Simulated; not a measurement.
# Cl2FOSn radical: a few dozen steps of dynamics

What does Cl2FOSn radical do in its first 60 fs with a Langevin thermostat, with the temperature set to 300 K?

The runs use an electronic-structure code, Gaussian basis; r2SCAN/def2-SVP with D3(BJ) dispersion.

### Step 1. The geometry

The geometry comes from an earlier relaxation with PBE0-D4 in a triple-zeta def2 set; it is a stationary point. Sn takes the def2 core potential; no spin-orbit term is included.

5 atoms, charge 0, spin multiplicity 2.

Atoms are counted from 1 here; the program's logs count them from 0.

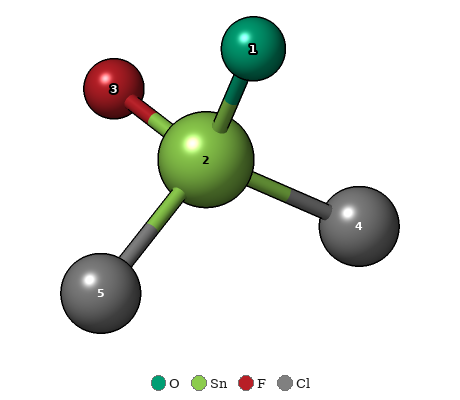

The geometry (oxygen teal, tin green, fluorine red, chlorine grey); atoms are numbered from 1 in the order of the file.

### Step 2. Dynamics

Input file in.yaml:

```yaml
crystal:
  periodic: [false, false, false]
  atoms:
    - {symbol: O, position_ang: [-0.217105, -0.337025, 1.949719]}
    - {symbol: Sn, position_ang: [0.032082, -0.041624, 0.020901]}
    - {symbol: F, position_ang: [1.498279, -1.075534, -0.583230]}
    - {symbol: Cl, position_ang: [-1.813110, -0.767892, -1.099272]}
    - {symbol: Cl, position_ang: [0.549856, 2.148475, -0.329519]}
basis:
  gaussian: {orbitals: def2-SVP}
magnetization: {spin_polarized: true, initial_magnetization: 1}
hamiltonian: {xc: {name: r2SCAN}, dispersion: d3bj}
md: {timestep: 2 fs, n_steps: 30, ensemble: nvt_langevin, temperature: 300, initial_velocities: maxwell_boltzmann, friction: 0.01, seed: 354}
```

Launch:

```bash
$ dft run in.yaml --threads 4 --pin off --events-out ev --progress --plain --max-ram 10444MiB
```

Output (excerpt; [...] marks lines left out):

```text
Warning: the engine holds no damping parameters fitted to this dispersion correction and functional, so the run takes those fitted to r2scan beside the three-body term, which d3bj leaves out (hamiltonian.dispersion, under Limitations)
Functional definition: r2SCAN
  name "r2SCAN"
  cite "Furness, Kaplan, Ning, Perdew & Sun, J. Phys. Chem. Lett. 11, 8208 (2020) doi:10.1021/acs.jpclett.0c02405"
  cite "Furness, Kaplan, Ning, Perdew & Sun, J. Phys. Chem. Lett. 11, 9248 (2020) doi:10.1021/acs.jpclett.0c03077"
  parent r2scan
[...]
972 factors; their error is unknown
[...]
mean field -35628.25639085 eV, -1309.3142726642 hartree, gradient 4.8e-8 eV, S^2 0.755137; 2 other end points of the search recorded, 0 dependent functions left out
[...]
reference -35628.25640284 eV, -1309.3142731047 hartree; 37, 36 occupied and 53, 54 virtual orbitals, 972 factors
md step     0: t =     0.00 fs  T =   240.0 K  F+E_penalty+E_count = -35628.29537313 eV  E_kin = 0.155112 eV  (149 SCF iters)
[...]
md step     7: t =    14.00 fs  T =   227.7 K  F+E_penalty+E_count = -35628.32066517 eV  E_kin = 0.147155 eV  (108 SCF iters)
[...]
md step    14: t =    28.00 fs  T =   184.3 K  F+E_penalty+E_count = -35628.28435816 eV  E_kin = 0.119138 eV  (110 SCF iters)
[...]
md step    21: t =    42.00 fs  T =   114.7 K  F+E_penalty+E_count = -35628.22241760 eV  E_kin = 0.074142 eV  (109 SCF iters)
[...]
md step    28: t =    56.00 fs  T =   191.1 K  F+E_penalty+E_count = -35628.18248326 eV  E_kin = 0.123479 eV  (112 SCF iters)
[...]
md step    29: t =    58.00 fs  T =   165.1 K  F+E_penalty+E_count = -35628.18377124 eV  E_kin = 0.106728 eV  (103 SCF iters)
[...]
md step    30: t =    60.00 fs  T =   149.4 K  F+E_penalty+E_count = -35628.18652884 eV  E_kin = 0.096548 eV  (251 SCF iters)
Total energy: -35628.18654074 eV, -1309.3117057201 hartree
Atom 0 at    -0.249075    -0.454799     2.010542 Å, force    -0.041561    -0.079479     0.426108 eV/Å
Atom 1 at     0.081489    -0.070639     0.102219 Å, force     0.109615     0.850892    -1.642048 eV/Å
Atom 2 at     1.584105    -0.921358    -0.743514 Å, force     0.096084    -0.226404     0.320019 eV/Å
Atom 3 at    -1.680482    -0.815567    -1.257099 Å, force     0.136682     0.099587     0.434875 eV/Å
Atom 4 at     0.629448     2.173278    -0.472128 Å, force    -0.300820    -0.644596     0.461046 eV/Å
Dipole moment:    -0.160687     0.032175     0.234388 e Å
```

Wall time 3.9 min (4 threads of Intel Xeon Platinum 8488C, shared host); peak memory 0.3 GiB.

### Step 3. The trajectory

Every 2 steps, with energies from the start:

```csv
time (fs),T (K),potential (meV),Sn2–Cl5 (Å)
0.0,240,0.0,2.278
4.0,162,-18.2,2.278
8.0,199,-30.9,2.283
12.0,219,-31.0,2.291
16.0,218,-16.7,2.295
20.0,200,0.0,2.303
24.0,226,9.2,2.312
28.0,184,11.0,2.322
32.0,239,16.2,2.333
36.0,189,35.4,2.344
40.0,145,60.0,2.355
44.0,111,82.6,2.366
48.0,148,95.2,2.376
52.0,148,106.3,2.384
56.0,191,112.9,2.385
60.0,149,108.8,2.380
```

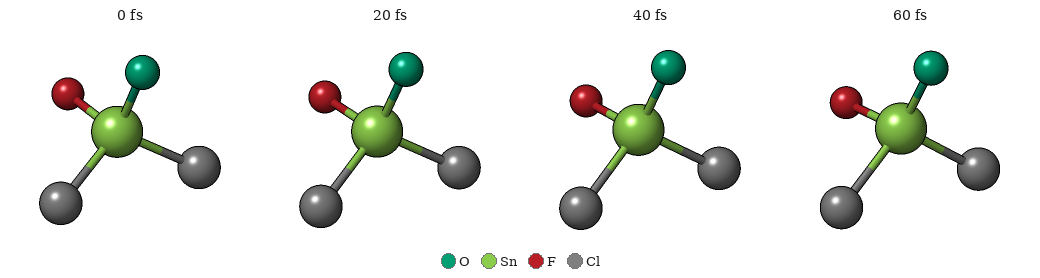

Four frames; sticks are those of the first frame.

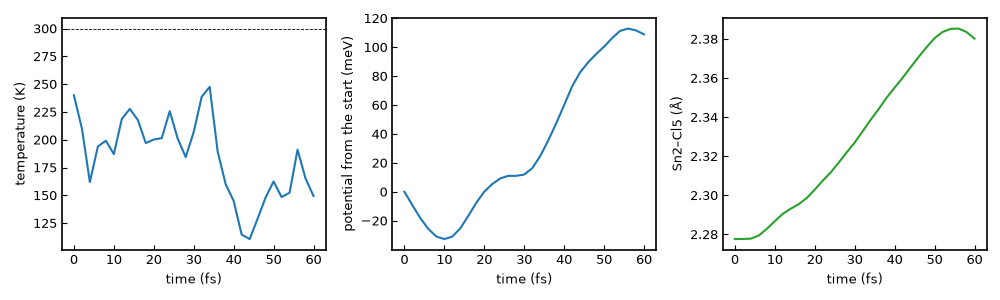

Temperature (the set value dashed), potential energy and the bond that swings most.

Positions (Å) and forces (eV/Å) at 60.0 fs:

```xyz
5

O    -0.249   -0.455    2.011   -0.042   -0.079    0.426
Sn    0.081   -0.071    0.102    0.110    0.851   -1.642
F     1.584   -0.921   -0.744    0.096   -0.226    0.320
Cl   -1.680   -0.816   -1.257    0.137    0.100    0.435
Cl    0.629    2.173   -0.472   -0.301   -0.645    0.461
```

### Step 4. Summary of results

```
                         quantity                          value
                           length             30 steps of 2.0 fs
temperature, first and last frame                     240, 149 K
         temperature, second half  mean 166 K, from 111 to 248 K
           swing of the potential                        146 meV
                 range of Sn2–Cl5               2.278 to 2.385 Å
```

**Reading.** The temperature starts at 240 K and ranges from 111 to 248 K; in so small a system it swings widely. The first value differs from the one set because the log counts other degrees of freedom than the draw of velocities did. Sn2–Cl5 swings most, by 0.11 Å; no bond breaks. A run of 60 fs gives no averages.
